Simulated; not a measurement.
**Single-point calculation, with input and output: TaMoW**

The run: single-point calculation of TaMoW (Fmm2, 3 atoms in the cell). Method and program: DFT, PBE, plane waves, PAW, no spin polarisation.

The structure derives from a Materials Project entry. Figures and captions count atoms from 1; the log counts them from 0 in places.

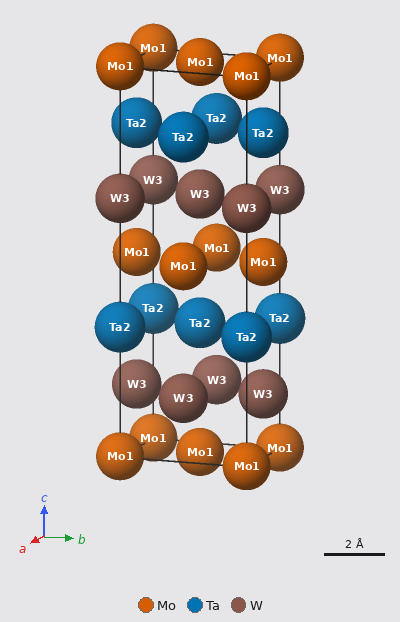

**Figure 1.** The structure as given in the input (spheres-only view of the cell 4 times as large as that of the calculation, set on its symmetry axes, seen slightly off an axis; atoms are numbered from 1 in the order of the input). An atom can appear more than once, as a periodic image.

### Input file
```yaml
crystal:
  lattice:
    - [0.0, 2.2860537581, 6.7468502203]
    - [1.6019476773, 0.0, 6.7468502203]
    - [1.6019476773, 2.2860537581, 0.0]
  atoms:
    - { symbol: Mo, position: [0.99759927, 0.99759927, 0.00240073] }
    - { symbol: Ta, position: [0.66630794, 0.66630794, 0.33369206] }
    - { symbol: W, position: [0.33609378, 0.33609378, 0.66390622] }
  symmetry: { detect: false }
basis:
  ecutwfc: 420
  ecutrho_ratio: 6
kpoints:
  mp_grid: { grid: [14, 14, 14] }
hamiltonian:
  xc: pbe
scf:
  occupations: { method: gaussian, width: 0.05 }
output:
  forces: true
  stress: true
```

Machine: 4 threads of Arm Neoverse V1, 112 GiB of memory available, shared host.

Launched with:
```bash
dft run input.yaml --threads 4 --pin off --max-ram 9216MiB --backend cpu --events-out ev --progress --plain --runs-dir out
```

### What the program printed
```
basis.fft_grid_basis auto: the FFT boxes are laid along the combinations [[1, -1, 0], [0, 1, 0], [0, 0, 1]] of the cell's own vectors, 2.791, 6.934 and 2.791 Å long. The dense box has 24×60×24 points. Along the cell's own vectors, as sized, it would have 60×60×24, 2.50 times as many. basis.fft_grid_basis: typed keeps the cell's own vectors: state it where this run's energies or levels are differenced outside the engine with another run's, or held beside a run that keeps those vectors.
Engine: dft, aarch64-unknown-linux-gnu
Pseudopotentials: kind: paw
Pseudopotential: Mo, paw, valence charge 14, recommended cutoff 420 eV (normal), Mo.paw
Pseudopotential: Ta, paw, valence charge 13, recommended cutoff 420 eV (normal), Ta.paw
Pseudopotential: W, paw, valence charge 14, recommended cutoff 420 eV (normal), W.paw
Functional definition: PBE
  parameter kappa = 0.804
  parameter beta = 0.06672455060314922
  exchange = pbe_x(kappa = kappa, mu = beta*pi^2/3)
  correlation = pbe_c(beta = beta)
Crystal: 3 atoms, lattice volume = 49.416 Å³
Basis set: ecut = 420 eV, 965 PW (Γ), FFT grids on a1−a2, a2, a3, exchange–correlation on 48×120×48 points (8 copies of the dense FFT grid, shifted against one another)
Bands: 25, of which v1, the nominal top of the filled ones, is band 21 counted from 1 (20 counted from 0)
Symmetry: 1 space group operations
k-points: 1376 of 2744 (time reversal used)
Non-local potential: Mo, projectors of the file, l = 0: 3, l = 1: 2, l = 2: 2, l = 3: 1
Non-local potential: Ta, projectors of the file, l = 0: 3, l = 1: 2, l = 2: 2, l = 3: 1
Non-local potential: W, projectors of the file, l = 0: 3, l = 1: 2, l = 2: 2, l = 3: 1
PAW form: soft (Blöchl's): semilocal exchange-correlation on the pseudo side does not see the compensation charge
PAW one-centre angular grid: Mo, 590 points (default); XC on 64 Gauss nodes
PAW one-centre angular grid: Ta, 590 points (default); XC on 64 Gauss nodes
PAW one-centre angular grid: W, 590 points (default); XC on 64 Gauss nodes
Initial density: superposition of atomic densities (neutral atoms: chi_scale 0, normalization atom), corrected by the library's trained network
Initial wavefunctions: pseudopotential atomic-orbital guess
Functional: x = pbe(κ = 0.804, μ = 0.2195149727645171), c = pbe(β = 0.06672455060314922)
SCF iter   1: F=—  HF=-25273.330968 eV  |F-HF|=—  |Δ(HF+E_count)|=         —  Δρ=5.82e-3  dr2=7.06e-2  ethr=1.77e-3  ⟨swp⟩=5.2  Hψ=143042  notcnv=0
preconditioner: auto → Kerker (q_TF=auto, 2.645 Å⁻¹)  [metal: Δε(μ)=0.003 eV  Ē_g=4.713 eV  σ=0.050 eV  W_gap=0.04  n_scr=12 (ndim 8)  ℏωp=21.8 eV  f_vac=0.000  D(μ)=1.68/eV (n_scr^D=12)]
SCF iter   2: F=—  HF=-25273.326806 eV  |F-HF|=—  |Δ(HF+E_count)|=   4.16e-3  Δρ=3.02e-3  dr2=2.04e-2  ethr=1.72e-4  ⟨swp⟩=1.0  Hψ=45427  notcnv=0
SCF iter   3: F=—  HF=-25273.325102 eV  |F-HF|=—  |Δ(HF+E_count)|=   1.70e-3  Δρ=3.27e-4  dr2=1.28e-4  ethr=4.97e-5  ⟨swp⟩=1.6  Hψ=35393  notcnv=0
SCF iter   4: F=—  HF=-25273.325065 eV  |F-HF|=—  |Δ(HF+E_count)|=   3.71e-5  Δρ=7.54e-5  dr2=1.42e-5  ethr=3.11e-7  ⟨swp⟩=2.0  Hψ=44931  notcnv=0
SCF iter   5: F=—  HF=-25273.325064 eV  |F-HF|=—  |Δ(HF+E_count)|=   9.53e-7  Δρ=2.15e-5  dr2=4.35e-7  ethr=3.47e-8  ⟨swp⟩=2.1  Hψ=41553  notcnv=0  defer=4
SCF iter   6: F=-25273.325064 eV  HF=-25273.325064 eV  |F-HF|=4.25e-9  |Δ(HF+E_count)|=   7.04e-8  Δρ=3.72e-6  dr2=8.16e-9  ethr=2.44e-10  ⟨swp⟩=4.3  Hψ=110614  notcnv=0
SCF 1 converged in 6 iterations: F = -25273.325064 eV  dr2 = 8.16e-9
  greatest PAW one-centre occupation: 1.000 electrons in one spin orbital (limit 2), on the W atom at site 2 (counted from 0), in its partial waves of l = 0
```

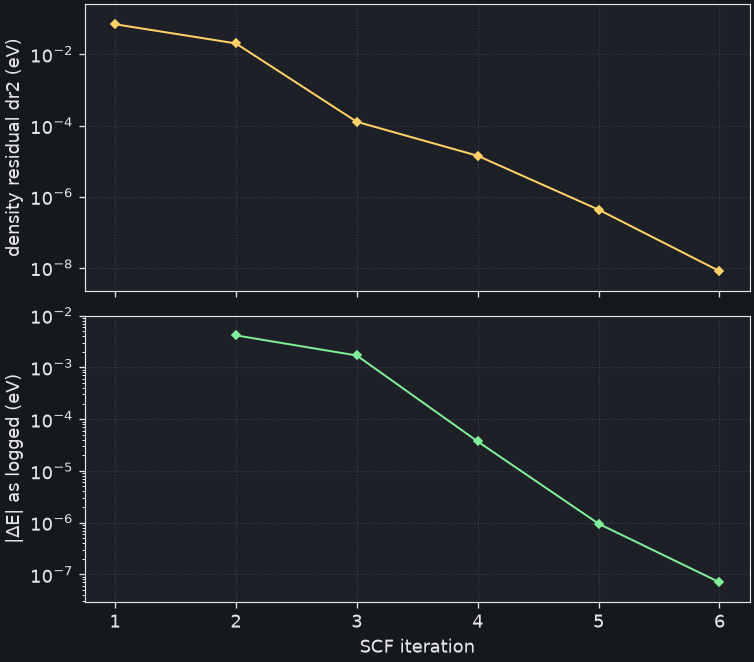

**Figure 2.** Convergence of the self-consistent field: density residual dr2 and size of the energy change against the SCF iteration. The residual falls at every step.

```
SCF converged after 6 iterations
Free energy (F): -25273.325064 eV
Harris-Foulkes:  -25273.325064 eV  (|F-HF|=4.25e-9)
Internal energy: -25273.322943 eV  (E = F + TS)
E sigma→0 (E₀):  -25273.324004 eV
Entropy (-TS):   -0.002121 eV (-0.707 meV/atom)
Fermi energy:    20.523622 eV
--- Per-component energies (eV) ---
  E_band       = -242.896073
  E_kinetic    = 1257.053932
  E_local      = -1965.499370  (includes V_loc(G=0)·N_el)
  E_nonlocal   = 158.488710
  E_hartree    = 680.710727
  E_xc         = -669.168905
  E_vxc        = -672.239020  (∫ρ·V_xc dr)
  E_paw        = -20160.566283  (= ΣΔE_a)
  E_vpaw       = -382.121647  (= ΣTr[D̂ρ^β])
  E_aug_tail   = -0.000003  (compensation charges beyond the density's cutoff)
  E_ewald      = -4574.341751
  E_smearing   = -0.002121  (= −TS)
  E_closure    = 0.000000  (closes the sum)
  Σ components = -25273.325064   (vs F -25273.325064, Δ=0.00e0)
--- Forces (eV/Å), atoms counted from 1 ---
  atom   1  Mo     0.00000002    -0.00000000     0.02609620
  atom   2  Ta    -0.00000002     0.00000001    -0.01868706
  atom   3  W      0.00000003    -0.00000001    -0.00734126
  max |Σ_I F_I| component: 6.79e-5 eV/Å
--- Stress (GPa, compression-positive) ---
        1.678744       0.000000      -0.000000
        0.000000       2.334499       0.000000
       -0.000000       0.000000       2.449602
  P = ⅓ Tr σ = 2.1543 GPa (21.543 kbar)
```

### Results in brief

- outcome: converged
- space group (tolerance 0.01 Å): Fmm2 (42)
- electrons treated: 41
- free energy: −25273.3251 eV
- Fermi energy: 20.524 eV
- pressure: 2.15 GPa
- largest force (length of the vector): 0.026 eV/Å
- wall time: 38 s (CPU time 2.5 min)
- peak memory: 1.6 GiB

### Notes

Settings chosen away from the usual ones: basis.ecutrho_ratio = 6, crystal.symmetry = {"detect": false}. Spin–orbit coupling is left out, which matters for Ta and W.
